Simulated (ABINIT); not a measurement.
# RbH (Fm-3m): G0W0 in ABINIT against the bands in the self-energy, part 2 of 2

How does the gap of RbH (Fm-3m) converge in the bands in the self-energy?

ABINIT 10.8.3; LDA and many-body steps on it, plane waves. Known limits of the many-body steps: not at the basis limit; no spin-orbit coupling.

So far. Step 2 (Screening, 4×4×4 mesh, 129 bands, screening to 176.9 eV): Local fields lower ε∞ by 13 %.

The database entry behind the starting cell differs from later determinations by our own check (0.1 to 0.3 % short, probably kX units), so it need not match the best structure at ambient conditions.

## Step 5: 36 bands

Level of this step: G0W0 on LDA, plane waves, norm-conserving pseudopotentials (ABINIT).

The self-energy is evaluated for the states that the input lists, and the levels follow from it, in one-shot runs by the linearised quasiparticle equation.

run.abi

```
acell 3*1.0 Angstrom
rprim 
  0.000000000000 3.018500000000 3.018500000000
  3.018500000000 0.000000000000 3.018500000000
  3.018500000000 3.018500000000 0.000000000000
ntypat 2
znucl 37 1
natom 2
typat 1 2
xred 
  0.000000000000 0.000000000000 0.000000000000
  0.500000000000 0.500000000000 0.500000000000
pp_dirpath "pseudos"
pseudos "Rb.upf, H.upf"
ecut 31
ngkpt 4 4 4
nshiftk 1
shiftk 0 0 0
kptopt 1
chksymbreak 0
istwfk *1
occopt 1
irdwfk 1
optdriver 4
nband 36
gwcalctyp 0
ecutsigx 31
symsigma 1
nkptgw 2
kptgw 
  0.5000000000 0.0000000000 0.0000000000
  0.0000000000 0.0000000000 0.0000000000
bdgw 
  3 8
  2 9
ecuteps 6.5
irdscr 1
ppmodel 1
indata_prefix "in"
outdata_prefix "out"
tmpdata_prefix "tmp"
```

Launch:

```sh
OMP_NUM_THREADS=1 mpirun -n 4 abinit run.abi > log
```

What it wrote:

```text
.Version 10.8.3 of ABINIT. v10.8.2 released Aug 2026.

 Symmetries : space group Fm -3 m (#225); Bravais cF (face-center cubic)
[... echo of the input left out ...]
== DATASET  1 ==================================================================
-   mpi_nproc: 4, omp_nthreads: 1 (-1 if OMP is not activated)

--- !DatasetInfo
iteration_state: {dtset: 1, }
dimensions: {natom: 2, nkpt: 8, mband: 36, nsppol: 1, nspinor: 1, nspden: 1, mpw: 3119, }
cutoff_energies: {ecut:  31.0, pawecutdg:  -1.0, }
[...]
Band     E0 <VxcDFT>   SigX SigC(E0)      Z dSigC/dE  Sig(E)    E-E0       E
[...]
8   6.044  -8.470  -3.307  -3.125   0.823  -0.215  -6.793   1.678   7.721
        9   6.044  -8.470  -3.307  -3.125   0.823  -0.215  -6.793   1.678   7.721

== END DATASET(S) ==============================================================
================================================================================

 -outvars: echo values of variables after computation  --------
           etotal      0.0000000000E+00
            nband          36
             nkpt           8
          spgroup         225
 [... the other variables as echoed above ...]

 Calculation completed.
```

Run time: 6.3 s. Hardware: 4 MPI ranks of Arm Neoverse V2, shared host; peak memory 0.75 GiB; 25 s of CPU time.

Numbers from this step:

```yaml
g0w0_gap_on_the_points_computed: 4.988 eV
starting_gap_on_the_mesh: 2.536 eV
k_of_the_valence_top: 0.5, 0, 0
k_of_the_conduction_bottom: 0.5, 0, 0
least_direct_g0w0_gap_on_the_computed_points: 4.988 eV
```

The gap on the mesh goes from 2.54 eV to 4.99 eV, a correction of +2.45 eV.

## Step 6: 78 bands

Changes to run.abi since step 5:

```diff
@@ -24,3 +24,3 @@
 optdriver 4
-nband 36
+nband 78
 gwcalctyp 0
```

What it wrote:

```text
.Version 10.8.3 of ABINIT. v10.8.2 released Aug 2026.

 Symmetries : space group Fm -3 m (#225); Bravais cF (face-center cubic)
[... echo of the input left out ...]
== DATASET  1 ==================================================================
-   mpi_nproc: 4, omp_nthreads: 1 (-1 if OMP is not activated)

--- !DatasetInfo
iteration_state: {dtset: 1, }
dimensions: {natom: 2, nkpt: 8, mband: 78, nsppol: 1, nspinor: 1, nspden: 1, mpw: 3119, }
cutoff_energies: {ecut:  31.0, pawecutdg:  -1.0, }
[...]
Band     E0 <VxcDFT>   SigX SigC(E0)      Z dSigC/dE  Sig(E)    E-E0       E
[...]
8   6.044  -8.470  -3.307  -3.356   0.821  -0.218  -6.987   1.484   7.527
        9   6.044  -8.470  -3.307  -3.356   0.821  -0.218  -6.987   1.484   7.527

== END DATASET(S) ==============================================================
================================================================================

 -outvars: echo values of variables after computation  --------
           etotal      0.0000000000E+00
            nband          78
             nkpt           8
          spgroup         225
 [... the other variables as echoed above ...]

 Calculation completed.
```

It took 11 s on 4 MPI ranks; peak memory 0.84 GiB; 45 s of CPU time.

Numbers from this step:

- G0W0 gap on the points computed: 5.079 eV
- starting gap on the mesh: 2.536 eV
- k of the valence top: 0.5, 0, 0
- k of the conduction bottom: 0.5, 0, 0
- least direct G0W0 gap on the computed points: 5.079 eV

Against the run before, the gap moves by +0.091 eV.

## Step 7: 129 bands

Changes to run.abi since step 6:

```diff
@@ -24,3 +24,3 @@
 optdriver 4
-nband 78
+nband 129
 gwcalctyp 0
```

What it wrote:

```text
.Version 10.8.3 of ABINIT. v10.8.2 released Aug 2026.

 Symmetries : space group Fm -3 m (#225); Bravais cF (face-center cubic)
[... echo of the input left out ...]
== DATASET  1 ==================================================================
-   mpi_nproc: 4, omp_nthreads: 1 (-1 if OMP is not activated)

--- !DatasetInfo
iteration_state: {dtset: 1, }
dimensions: {natom: 2, nkpt: 8, mband: 129, nsppol: 1, nspinor: 1, nspden: 1, mpw: 3119, }
cutoff_energies: {ecut:  31.0, pawecutdg:  -1.0, }
[...]
Band     E0 <VxcDFT>   SigX SigC(E0)      Z dSigC/dE  Sig(E)    E-E0       E
[...]
8   6.044  -8.470  -3.307  -3.435   0.820  -0.219  -7.052   1.418   7.462
        9   6.044  -8.470  -3.307  -3.435   0.820  -0.219  -7.052   1.418   7.462

== END DATASET(S) ==============================================================
================================================================================

 -outvars: echo values of variables after computation  --------
           etotal      0.0000000000E+00
            nband         129
             nkpt           8
          spgroup         225
 [... the other variables as echoed above ...]

 Calculation completed.
```

Elapsed: 17 s, on 4 MPI ranks; peak memory 1 GiB; 69 s of CPU time.

This step gave:

```
G0W0 gap on the points computed              : 5.103 eV
starting gap on the mesh                     : 2.536 eV
k of the valence top                         : 0.5, 0, 0
k of the conduction bottom                   : 0.5, 0, 0
least direct G0W0 gap on the computed points : 5.103 eV
```

Against the run before, the gap moves by +0.024 eV.

## Step 8: The runs together

Times are wall times on 4 MPI ranks of Arm Neoverse V2, shared host, good to a factor of about two. A run's time includes the screening step that it read.

| run | mesh | bands | screening cutoff (eV) | DFT gap (eV) | gap on the mesh (eV) | direct (eV) | ε∞ used | time |
| --- | --- | --- | --- | --- | --- | --- | --- | --- |
| 13 bands | 4×4×4 | 13 | 176.9 | 2.536 | 4.836 | 4.836 | 2.90 | 20 s |
| 16 bands | 4×4×4 | 16 | 176.9 | 2.536 | 4.858 | 4.858 | 2.90 | 20 s |
| 36 bands | 4×4×4 | 36 | 176.9 | 2.536 | 4.988 | 4.988 | 2.90 | 22 s |
| 78 bands | 4×4×4 | 78 | 176.9 | 2.536 | 5.079 | 5.079 | 2.90 | 27 s |
| 129 bands | 4×4×4 | 129 | 176.9 | 2.536 | 5.103 | 5.103 | 2.90 | 33 s |

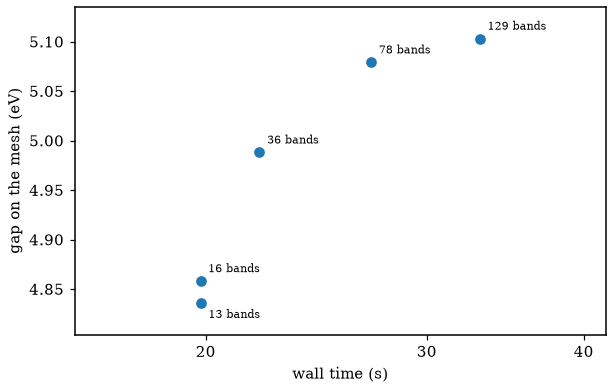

Result against wall time.

## Step 9: Summary of results

```yaml
13_bands: 4.836 eV
16_bands: 4.858 eV
36_bands: 4.988 eV
78_bands: 5.079 eV
129_bands: 5.103 eV
known_limits: not at the basis limit; no spin-orbit coupling
```

The setting moved: bands in the self-energy. From 13 bands to 129 bands the gap moves by +0.27 eV. The last step still moves it by +0.024 eV. Bands and screening cutoff are coupled, so a series along one setting does not show full convergence. Bands and cutoff are finite, so the gap is not at the basis limit. The miss can reach some tenths of an eV and take either sign; the mesh is an error of its own. In the G0W0 runs levels were corrected at 2 k points alone, so a gap called «on the mesh» is the least over those, and an edge elsewhere would be missed. The many-body steps are scalar-relativistic: spin-orbit coupling is not in them.

[Paths, hosts, dates, memory and timing lines, banners, echoed tables and standing remarks are left out of the program output.]

[Logs are printed without paths, hosts, clocks, repeated set-up lines and the standing remarks that a program may print on its own settings, such as how far it seeks lower states.]

[Runs of the session that timed out or met a known fault of the program may be left out.]

[Hosts, paths, dates, database ids (printed as entryN), source tags and the programs' standing remarks are cut or masked in the printed files.]

[G0W0 gaps are taken among the corrected bands and points alone; a level outside them can change the order at an edge.]

[Where the unnamed code stands beside ABINIT at settings called matched, ABINIT's density can come from a denser mesh and the files from another edition; pairs whose starting gaps differed by over 0.03 eV were left out, so agreement reads better than it is.]
